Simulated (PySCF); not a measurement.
**H3O+: a look at the electrons**

Aim: take H3O+ and compute its lowest excited states, analyse its density (charges, bond critical points, surface potential), see where an electron leaves and enters, localise its valence orbitals and measure its response to a uniform field.

Method: levels as typed in each script, gas phase, geometry from GFN2-xTB; program: PySCF 2.14.0.

## Step 1: Starting geometry

4 atoms, charge 1, spin multiplicity 1.

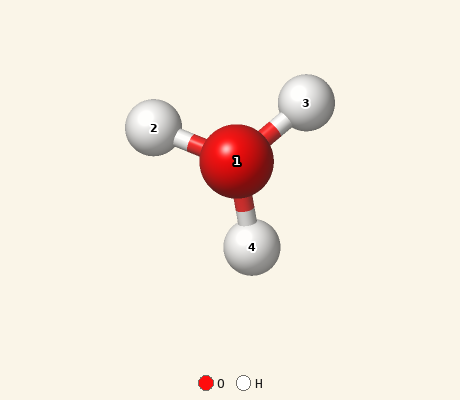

The structure; oxygen red, hydrogen white; atoms are numbered from 1 in the order of the file.

As a file:

```xyz
4

O     0.0000    0.0000    0.0775
H     0.8530   -0.3989   -0.2067
H    -0.7720   -0.5392   -0.2067
H    -0.0810    0.9382   -0.2067
```

## Step 2: Excited states (CAM-B3LYP/cc-pvdz)

input.py

```python
import numpy as np
from pyscf import gto, scf, dft, tdscf
from pyscf.scf import atom_ks, atom_hf
from scipy.linalg import block_diag

def solve(mol, dm0=None, hcore=None):
    mf = (dft.UKS if mol.spin else dft.RKS)(mol, xc='camb3lyp')
    mf.grids.level = 3
    mf = mf.density_fit(auxbasis='def2-universal-jkfit')
    mf.conv_tol, mf.max_cycle = 1e-8, 80
    if hcore is not None:
        mf.get_hcore = lambda *args: hcore
    mf.kernel(dm0)
    if not mf.converged:
        mf = mf.newton().run(mf.mo_coeff, mf.mo_occ, max_cycle=30)
    assert mf.converged, 'SCF not converged'
    return mf

mol = gto.M(atom='''
O      0.00000     0.00000     0.07752
H      0.85298    -0.39891    -0.20672
H     -0.77197    -0.53924    -0.20671
H     -0.08103     0.93815    -0.20671
''', basis='cc-pvdz', charge=1, spin=0, verbose=4)
mf = solve(mol)
td = mf.TDA()
td.nstates, td.singlet, td.conv_tol = 6, True, 1e-5
td.kernel()
td.analyze()
x, y = np.array([p[0] for p in td.xy]), np.array([p[1] + 0 * p[0] for p in td.xy])
f, mu = td.oscillator_strength(), td.transition_dipole()
nto = [td.get_nto(state=i + 1, verbose=4) for i in range(len(td.e))]
# spherically averaged free atoms, for the promolecule
atm = atom_ks.get_atm_nrks(mol, xc='camb3lyp')
pro = block_diag(*[(atm[a[0]][2] * atm[a[0]][3]) @ atm[a[0]][2].T for a in mol._atom])
np.savez('result.npz', e=td.e, f=f, ok=td.converged, w=[n[0] for n in nto], nto=[n[1] for n in nto], x=x, y=y, c=mf.mo_coeff, occ=mf.mo_occ, eps=mf.mo_energy, pro=pro, mu=mu)
```

Started as:

```console
$ OMP_NUM_THREADS=1 python input.py
```

Output:

```text
[ENV] PYSCF_TMPDIR <dir>
[ENV] PYSCF_MAX_MEMORY 1650
[INPUT] verbose = 4
[INPUT] num. atoms = 4
[INPUT] num. electrons = 10
[INPUT] charge = 1
[INPUT] spin (= nelec alpha-beta = 2S) = 0
[INPUT] symmetry False subgroup None
[INPUT] Mole.unit = angstrom
[INPUT] Symbol           X                Y                Z      unit          X                Y                Z       unit  Magmom
[INPUT]  1 O      0.000000000000   0.000000000000   0.077520000000 AA    0.000000000000   0.000000000000   0.146491569176 Bohr   0.0
[INPUT]  2 H      0.852980000000  -0.398910000000  -0.206720000000 AA    1.611898589732  -0.753830648350  -0.390644184470 Bohr   0.0
[INPUT]  3 H     -0.771970000000  -0.539240000000  -0.206710000000 AA   -1.458811876380  -1.019015915410  -0.390625287209 Bohr   0.0
[INPUT]  4 H     -0.081030000000   0.938150000000  -0.206710000000 AA   -0.153124507874   1.772846563761  -0.390625287209 Bohr   0.0

nuclear repulsion = 13.8852080140892
number of shells = 14
number of NR pGTOs = 47
number of NR cGTOs = 29
basis = cc-pvdz
ecp = {}

******** <class 'pyscf.df.df_jk.DFRKS'> ********
method = DFRKS
initial guess = minao
damping factor = 0
level_shift factor = 0
DIIS = <class 'pyscf.scf.diis.CDIIS'>
diis_start_cycle = 1
diis_space = 8
diis_damp = 0
SCF conv_tol = 1e-08
SCF conv_tol_grad = None
SCF max_cycles = 80
direct_scf = False
XC library pyscf.dft.libxc version 7.0.0
    S. Lehtola, C. Steigemann, M. J.T. Oliveira, and M. A.L. Marques.,  SoftwareX 7, 1–5 (2018)
XC functionals = camb3lyp
    T. Yanai, D. P. Tew, and N. C. Handy.,  Chem. Phys. Lett. 393, 51 (2004)
radial grids:
    Treutler-Ahlrichs [JCP 102, 346 (1995); DOI:10.1063/1.469408] (M4) radial grids

becke partition: Becke, JCP 88, 2547 (1988); DOI:10.1063/1.454033
pruning grids: <function nwchem_prune at 0xe721484ef600>
grids dens level: 3
symmetrized grids: False
atomic radii adjust function: <function treutler_atomic_radii_adjust at 0xe72148524540>
small_rho_cutoff = 0
Set gradient conv threshold to 0.0001
Initial guess from minao.
tot grids = 43512
******** <class 'pyscf.df.df.DF'> ********
auxbasis = def2-universal-jkfit
******** <class 'pyscf.df.df.DF'> ********
auxbasis = auxmol.basis = def2-universal-jkfit
init E= -77.0129914970814
  HOMO = -0.504728174340368  LUMO = -0.00615665108567054  gap/eV = 13.56682
cycle= 1 E= -76.6565666430106  delta_E= 0.356  |g|= 0.305  |ddm|= 1.52
  HOMO = -0.768899503194894  LUMO = -0.219346790866581  gap/eV = 14.95409
cycle= 2 E= -76.6681919138777  delta_E= -0.0116  |g|= 0.212  |ddm|=  0.3
  HOMO = -0.826552964469668  LUMO = -0.226596467722743  gap/eV = 16.32565
cycle= 3 E= -76.6752498215956  delta_E= -0.00706  |g|= 0.0535  |ddm|= 0.122
  HOMO = -0.812057663761288  LUMO = -0.220243541075033  gap/eV = 16.10408
cycle= 4 E= -76.6757287886582  delta_E= -0.000479  |g|= 0.00377  |ddm|= 0.0268
  HOMO = -0.811442013607107  LUMO = -0.220129337289534  gap/eV = 16.09044
cycle= 5 E= -76.6757316870289  delta_E= -2.9e-06  |g|= 0.000377  |ddm|= 0.00271
  HOMO = -0.811511949982352  LUMO = -0.220152849775094  gap/eV = 16.09170
cycle= 6 E= -76.6757317173363  delta_E= -3.03e-08  |g|= 2.04e-05  |ddm|= 0.000265
  HOMO = -0.811517789823621  LUMO = -0.220155236865629  gap/eV = 16.09179
cycle= 7 E= -76.6757317174499  delta_E= -1.14e-10  |g|= 1.99e-06  |ddm|= 2.25e-05
  HOMO = -0.81151827938061  LUMO = -0.22015546910027  gap/eV = 16.09180
Extra cycle  E= -76.6757317174514  delta_E= -1.48e-12  |g|= 1.01e-06  |ddm|= 2.66e-06
converged SCF energy = -76.6757317174514

******** <class 'pyscf.tdscf.rks.TDA'> for <class 'pyscf.df.df_jk.DFRKS'> ********
nstates = 6 singlet
deg_eia_thresh = 1.000e-03
wfnsym = None
conv_tol = 1e-05
eigh lindep = 1e-12
eigh level_shift = 0
eigh max_cycle = 100

Excitation energies (eV)
[11.39067695 13.75652832 13.75662092 16.79912278 16.79920876 18.90827299]

** Singlet excitation energies and oscillator strengths **
Excited State   1:     11.39068 eV    108.85 nm  f=0.0338
       5 -> 6        -0.70510
Excited State   2:     13.75653 eV     90.13 nm  f=0.0170
       5 -> 7        -0.70304
Excited State   3:     13.75662 eV     90.13 nm  f=0.0170
       5 -> 8        -0.70304
Excited State   4:     16.79912 eV     73.80 nm  f=0.2112
       3 -> 6        -0.11966
       4 -> 6         0.69403
Excited State   5:     16.79921 eV     73.80 nm  f=0.2113
       3 -> 6         0.69402
       4 -> 6         0.11966
Excited State   6:     18.90827 eV     65.57 nm  f=0.0000
       3 -> 7        -0.42277
       3 -> 8         0.26277
       4 -> 7         0.26286
       4 -> 8         0.42276

** Transition electric dipole moments (AU) **
state          X           Y           Z        Dip. S.      Osc.
  1         0.0000      0.0000      0.3480      0.1211      0.0338
  2        -0.2129     -0.0723      0.0000      0.0506      0.0170
  3        -0.0723      0.2129     -0.0000      0.0506      0.0170
  4        -0.3779     -0.6087     -0.0000      0.5133      0.2112
  5        -0.6087      0.3779      0.0000      0.5133      0.2113
  6         0.0001      0.0000      0.0000      0.0000      0.0000

** Transition velocity dipole moments (imaginary part, AU) **
state          X           Y           Z        Dip. S.      Osc.
  1         0.0000      0.0000      0.2400      0.0576      0.0917
  2        -0.0590     -0.0200      0.0000      0.0039      0.0051
  3        -0.0200      0.0590     -0.0000      0.0039      0.0051
  4        -0.2211     -0.3562     -0.0000      0.1757      0.1898
  5        -0.3562      0.2211      0.0000      0.1757      0.1898
  6         0.0000      0.0000     -0.0000      0.0000      0.0000

** Transition magnetic dipole moments (imaginary part, AU) **
state          X           Y           Z
  1         0.0000     -0.0000      0.0000
  2        -0.0851      0.2508     -0.0000
  3         0.2508      0.0851     -0.0000
  4         0.0533     -0.0331      0.0000
  5        -0.0331     -0.0533      0.0000
  6         0.0000     -0.0000      0.4381
State 1: 11.3907 eV  NTO largest component 0.9959253856390519
    occ-NTO: 0.999728 (MO #5)
    vir-NTO: 0.999472 (MO #6)
State 2: 13.7565 eV  NTO largest component 0.9973788791884822
    occ-NTO: 0.999590 (MO #5)
    vir-NTO: 0.995936 (MO #7)
State 3: 13.7566 eV  NTO largest component 0.9973792513567031
    occ-NTO: 0.999590 (MO #5)
    vir-NTO: 0.995936 (MO #8)
State 4: 16.7991 eV  NTO largest component 0.9954403868112166
    occ-NTO: 0.985459 (MO #4)
    vir-NTO: 0.998260 (MO #6)
State 5: 16.7992 eV  NTO largest component 0.9954413502337779
    occ-NTO: 0.985458 (MO #3)
    vir-NTO: 0.998259 (MO #6)
State 6: 18.9083 eV  NTO largest component 0.5000924054980931
    occ-NTO: -0.507543 (MO #3) + 0.861627 (MO #4)
    vir-NTO: 0.882043 (MO #7) + 0.461758 (MO #8)
Spherically averaged atomic KS for {'H', 'O'}

******** <class 'pyscf.scf.atom_ks.AtomSphAverageRKS'> ********
method = AtomSphAverageRKS
initial guess = vsap
damping factor = 0
level_shift factor = 0
diis_start_cycle = 1
diis_space = 12
SCF conv_tol = 1e-09
SCF conv_tol_grad = None
SCF max_cycles = 50
direct_scf = True
direct_scf_tol = 1e-13
XC library pyscf.dft.libxc version 7.0.0
    S. Lehtola, C. Steigemann, M. J.T. Oliveira, and M. A.L. Marques.,  SoftwareX 7, 1–5 (2018)
XC functionals = camb3lyp
    T. Yanai, D. P. Tew, and N. C. Handy.,  Chem. Phys. Lett. 393, 51 (2004)
radial grids:
    Treutler-Ahlrichs [JCP 102, 346 (1995); DOI:10.1063/1.469408] (M4) radial grids

becke partition: Becke, JCP 88, 2547 (1988); DOI:10.1063/1.454033
pruning grids: <function nwchem_prune at 0xe721484ef600>
grids dens level: 3
symmetrized grids: False
atomic radii adjust function: <function treutler_atomic_radii_adjust at 0xe72148524540>
User specified grid scheme (100, 434)
small_rho_cutoff = 0
Set gradient conv threshold to 3.16228e-05
tot grids = 24752
init E= -60.910109596483
cycle= 1 E= -60.9107659888898  delta_E= -0.000656  |g|=    0  |ddm|= 0.0462
cycle= 2 E= -60.910773154119  delta_E= -7.17e-06  |g|=    0  |ddm|= 0.00602
cycle= 3 E= -60.9107743944219  delta_E= -1.24e-06  |g|=    0  |ddm|= 0.00378
cycle= 4 E= -60.9107754530068  delta_E= -1.06e-06  |g|=    0  |ddm|= 0.00182
cycle= 5 E= -60.9107754852479  delta_E= -3.22e-08  |g|=    0  |ddm|= 0.000602
cycle= 6 E= -60.9107755144226  delta_E= -2.92e-08  |g|=    0  |ddm|= 0.000298
cycle= 7 E= -60.9107755151615  delta_E= -7.39e-10  |g|=    0  |ddm|= 9.06e-05
Extra cycle  E= -60.9107755155222  delta_E= -3.61e-10  |g|=    0  |ddm|= 6.31e-05
Atomic HF for atom  O  converged. SCF energy = -60.9107755155222

******** <class 'pyscf.scf.atom_ks.AtomSphAverageRKS'> ********
method = AtomSphAverageRKS
initial guess = vsap
damping factor = 0
level_shift factor = 0
diis_start_cycle = 1
diis_space = 12
SCF conv_tol = 1e-09
SCF conv_tol_grad = None
SCF max_cycles = 50
direct_scf = True
direct_scf_tol = 1e-13
XC library pyscf.dft.libxc version 7.0.0
    S. Lehtola, C. Steigemann, M. J.T. Oliveira, and M. A.L. Marques.,  SoftwareX 7, 1–5 (2018)
XC functionals = camb3lyp
    T. Yanai, D. P. Tew, and N. C. Handy.,  Chem. Phys. Lett. 393, 51 (2004)
radial grids:
    Treutler-Ahlrichs [JCP 102, 346 (1995); DOI:10.1063/1.469408] (M4) radial grids

becke partition: Becke, JCP 88, 2547 (1988); DOI:10.1063/1.454033
pruning grids: <function nwchem_prune at 0xe721484ef600>
grids dens level: 3
symmetrized grids: False
atomic radii adjust function: <function treutler_atomic_radii_adjust at 0xe72148524540>
User specified grid scheme (100, 434)
small_rho_cutoff = 0
Set gradient conv threshold to 3.16228e-05
tot grids = 26240
init E= 13.4799385117765
cycle= 1 E= 13.473692476627  delta_E= -0.00625  |g|=    0  |ddm|= 0.183
cycle= 2 E= 13.4736912459527  delta_E= -1.23e-06  |g|=    0  |ddm|= 0.00254
cycle= 3 E= 13.4736912452489  delta_E= -7.04e-10  |g|=    0  |ddm|= 6.08e-05
Extra cycle  E= 13.4736912452485  delta_E= -3.98e-13  |g|=    0  |ddm|= 1.45e-06
Atomic HF for atom  H  converged. SCF energy = 13.4736912452485
```

It took 5 s on 1 thread of Arm Neoverse V1, shared host; peak memory 0.21 GiB.

The free atoms at the end serve only for the promolecule density; their printed energies are not used.

## Step 3: What the saved matrices give

TDA singlet states:

```csv
state,energy (eV),f,leading pair's weight
S1,11.39,0.034,1.00
S2,13.76,0.017,1.00
S3,13.76,0.017,1.00
S4,16.80,0.211,0.99
S5,16.80,0.211,0.99
S6,18.91,0.000,0.50
```

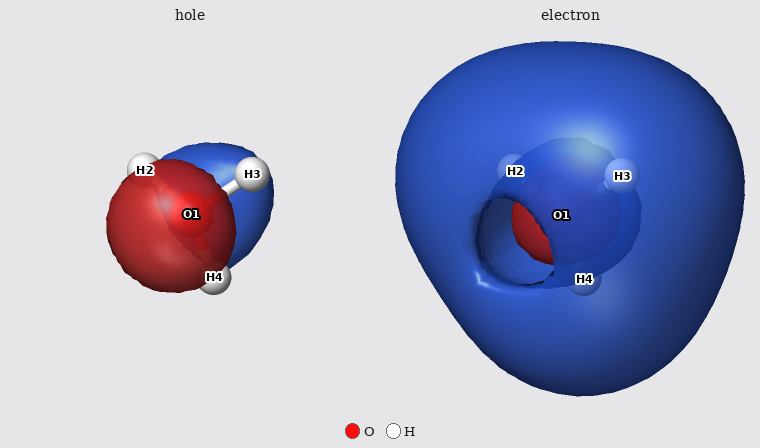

Leading natural transition orbital pair of S₁ (TDA singlet states); the surfaces enclose about 85 % of each orbital's density.

> Give its energy and the atoms that hole and electron lie on.

11.39 eV (109 nm), f = 0.034; the leading pair carries 100 %; hole on O1 (85 %) and H2, H3 and H4 (5 % each), electron on O1 (27 %) and H2, H3 and H4 (24 % each); their centroids lie 0.4 Å apart. In canonical orbitals it is mainly HOMO → LUMO (99 %). The HOMO–LUMO gap is 16.09 eV.

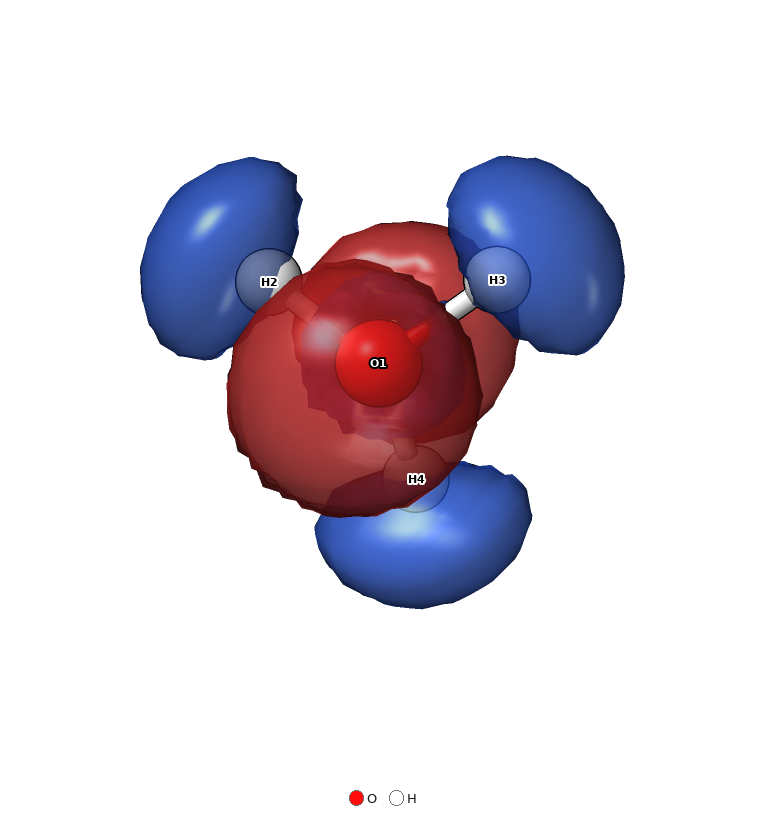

Unrelaxed difference density of S₁ less the ground state (TDA singlet states), ±0.04 e/Å³; blue: gain, red: loss.

> How does the charge move on excitation?

0.78 e is displaced in all, of which about 0.6 e passes between atoms: O1 (0.58 e) lose electrons and H2, H3 and H4 (0.19 e each) gain them. The state: 11.39 eV (109 nm), f = 0.034; the leading pair carries 100 %; hole on O1 (85 %) and H2, H3 and H4 (5 % each), electron on O1 (27 %) and H2, H3 and H4 (24 % each); their centroids lie 0.4 Å apart.

(Continued in part 2 of 4.)
